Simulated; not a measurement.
Run report: C₉H₁₀O₂Ru (charge −1), single-point calculation

System: C₉H₁₀O₂Ru (RuCp(CO)2Et), charge −1, multiplicity 10.
Method: UKS SVWN5/def2-SVPD.

Some settings of this run were made unusual or wrong on purpose. The geometry comes from this level: PBE-D4/def2-SVP.

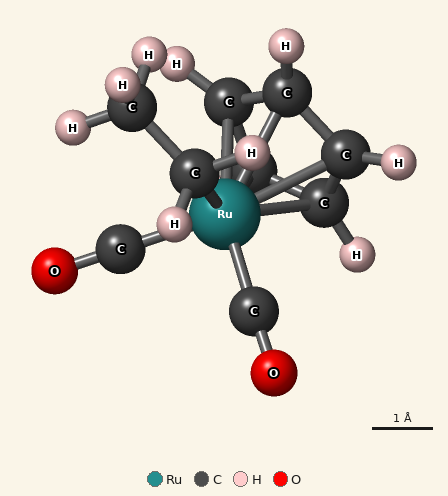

*The input geometry (ball-and-stick view, seen at a tilt). Sticks mark near contacts.*

Bond lengths as drawn: C–C 1.43 to 1.52 Å, C–H 1.10 to 1.11 Å, C–O 1.17 Å and C–Ru 1.85 to 2.31 Å.

Input file:
```yaml
crystal:
  periodic: [false, false, false]
  atoms:
    - {symbol: Ru, position_ang: [0.578199, 0.407570, -0.215905]}
    - {symbol: C, position_ang: [-0.292173, -0.642427, 1.644400]}
    - {symbol: C, position_ang: [-0.700905, 0.727569, 1.665630]}
    - {symbol: C, position_ang: [0.489848, 1.541340, 1.778587]}
    - {symbol: C, position_ang: [1.617414, 0.668805, 1.810679]}
    - {symbol: C, position_ang: [1.135803, -0.692122, 1.718752]}
    - {symbol: H, position_ang: [-0.959056, -1.508243, 1.557305]}
    - {symbol: H, position_ang: [-1.733497, 1.094415, 1.636908]}
    - {symbol: H, position_ang: [0.517052, 2.635752, 1.838684]}
    - {symbol: H, position_ang: [2.667045, 0.973640, 1.898059]}
    - {symbol: H, position_ang: [1.751127, -1.599005, 1.739792]}
    - {symbol: C, position_ang: [2.070180, 0.162503, -1.279048]}
    - {symbol: O, position_ang: [3.038213, 0.020491, -1.915701]}
    - {symbol: C, position_ang: [-0.070942, 1.685843, -1.383156]}
    - {symbol: O, position_ang: [-0.481498, 2.515130, -2.095364]}
    - {symbol: C, position_ang: [-0.430867, -1.092512, -1.390193]}
    - {symbol: C, position_ang: [-1.949341, -0.961541, -1.403054]}
    - {symbol: H, position_ang: [-0.113907, -2.056541, -0.939388]}
    - {symbol: H, position_ang: [-0.042208, -1.086019, -2.427234]}
    - {symbol: H, position_ang: [-2.418890, -1.809568, -1.952501]}
    - {symbol: H, position_ang: [-2.388200, -0.955552, -0.383577]}
    - {symbol: H, position_ang: [-2.283395, -0.029538, -1.903695]}
basis:
  gaussian: {orbitals: def2-SVPD}
total_charge: -1
magnetization: {spin_polarized: true, initial_magnetization: 9}
hamiltonian: {xc: {name: SVWN5}}
scf: {lower_state_search: light}
output: {forces: true}
```

Run on 2 CPU threads, shared host.

Run as:
```bash
dft run in.yaml --threads 2 --pin off --events-out ev --progress --plain --max-ram 32768MiB --backend cuda --devices 0, --max-vram 18GiB
```

Log:
```
Functional definition: SVWN5
  name "SVWN5"
  cite "Dirac, Proc. Camb. Phil. Soc. 26, 376 (1930) doi:10.1017/S0305004100016108"
  cite "Slater, Phys. Rev. 81, 385 (1951) doi:10.1103/PhysRev.81.385"
  cite "Vosko, Wilk & Nusair, Can. J. Phys. 58, 1200 (1980) doi:10.1139/p80-159"
  exchange = slater_x
  correlation = vwn5_c
2843 factors; their error is unknown
mean field evaluation 1: about -15994.2228 eV, gradient 8.3e1 eV
mean field evaluation 2: about -15697.8764 eV, gradient 2.5e2 eV
mean field evaluation 4: about -15920.4512 eV, gradient 1.2e2 eV
mean field evaluation 8: about -16027.4792 eV, gradient 6.1e0 eV
mean field evaluation 16: about -16027.6270 eV, gradient 2.3e-5 eV
mean field evaluation 32: about -16026.2043 eV, gradient 1.2e1 eV
mean field evaluation 64: about -16027.5414 eV, gradient 7.7e-1 eV
mean field evaluation 96: about -16027.4061 eV, gradient 5.4e-1 eV
mean field evaluation 128: about -16027.5678 eV, gradient 3.3e-1 eV
mean field -16027.62696365 eV, -589.0044269986 hartree, gradient 2.6e-6 eV, S^2 24.756126; 10 other end points of the search recorded, 0 dependent functions left out
the calculation of the forces begins
reference -16027.62702270 eV, -589.0044291684 hartree; 53, 44 occupied and 287, 296 virtual orbitals, 2843 factors
Total energy: -16027.62702270 eV, -589.0044291684 hartree
Atom 0 at     0.578199     0.407570    -0.215905 Å, force    -1.545230    -3.087853     1.672824 eV/Å
Atom 1 at    -0.292173    -0.642427     1.644400 Å, force    -0.608635    -0.214862     0.846869 eV/Å
Atom 2 at    -0.700905     0.727569     1.665630 Å, force     0.890586     1.299728     1.579481 eV/Å
Atom 3 at     0.489848     1.541340     1.778587 Å, force    -1.826087     0.021063     1.044740 eV/Å
Atom 4 at     1.617414     0.668805     1.810679 Å, force     0.637504    -0.435000     0.896366 eV/Å
Atom 5 at     1.135803    -0.692122     1.718752 Å, force     0.791922    -0.388660     1.518993 eV/Å
Atom 6 at    -0.959056    -1.508243     1.557305 Å, force    -0.242655    -0.235174     0.023826 eV/Å
Atom 7 at    -1.733497     1.094415     1.636908 Å, force    -0.232771     0.088340    -0.147790 eV/Å
Atom 8 at     0.517052     2.635752     1.838684 Å, force    -0.027863     0.104604    -0.163079 eV/Å
Atom 9 at     2.667045     0.973640     1.898059 Å, force     0.148068     0.028051     0.058970 eV/Å
Atom 10 at     1.751127    -1.599005     1.739792 Å, force     0.086896    -0.088977    -0.175152 eV/Å
Atom 11 at     2.070180     0.162503    -1.279048 Å, force     1.920647    -0.365178     0.092262 eV/Å
Atom 12 at     3.038213     0.020491    -1.915701 Å, force     3.484175    -0.208746    -2.990777 eV/Å
Atom 13 at    -0.070942     1.685843    -1.383156 Å, force    -1.473258     1.525862    -0.128897 eV/Å
Atom 14 at    -0.481498     2.515130    -2.095364 Å, force    -0.983480     3.117037    -3.135299 eV/Å
Atom 15 at    -0.430867    -1.092512    -1.390193 Å, force    -3.037047    -1.529918    -2.227222 eV/Å
Atom 16 at    -1.949341    -0.961541    -1.403054 Å, force     1.160429     0.586386     0.494387 eV/Å
Atom 17 at    -0.113907    -2.056541    -0.939388 Å, force     0.578229    -0.205601     0.902273 eV/Å
Atom 18 at    -0.042208    -1.086019    -2.427234 Å, force     0.326055     0.387366    -0.124358 eV/Å
Atom 19 at    -2.418890    -1.809568    -1.952501 Å, force    -0.052605    -0.329387    -0.122159 eV/Å
Atom 20 at    -2.388200    -0.955552    -0.383577 Å, force    -0.082964    -0.165107     0.245153 eV/Å
Atom 21 at    -2.283395    -0.029538    -1.903695 Å, force     0.088084     0.096026    -0.161412 eV/Å
Dipole moment:    -0.059968     0.062731     0.391488 e Å
```

What the run reported:

| quantity | value |
| --- | --- |
| outcome | converged |
| total energy | −16027.6270 eV |
| ⟨S²⟩ | 24.756 |
| SCF solution under orbital rotations | stable |
| largest force (length of the vector) | 4.596 eV/Å |
| wall time | 34 s (CPU time 35 s) |
| peak memory | 1.1 GiB |

What went wrong:

This input holds a deliberate fault: spin. The program still converged, but the numbers can't be taken as results for the intended system.

Hardware used: one NVIDIA H100 GPU, with 2 threads of AMD EPYC 7R13. The machine and GPU were shared with other jobs. The program was a development build.
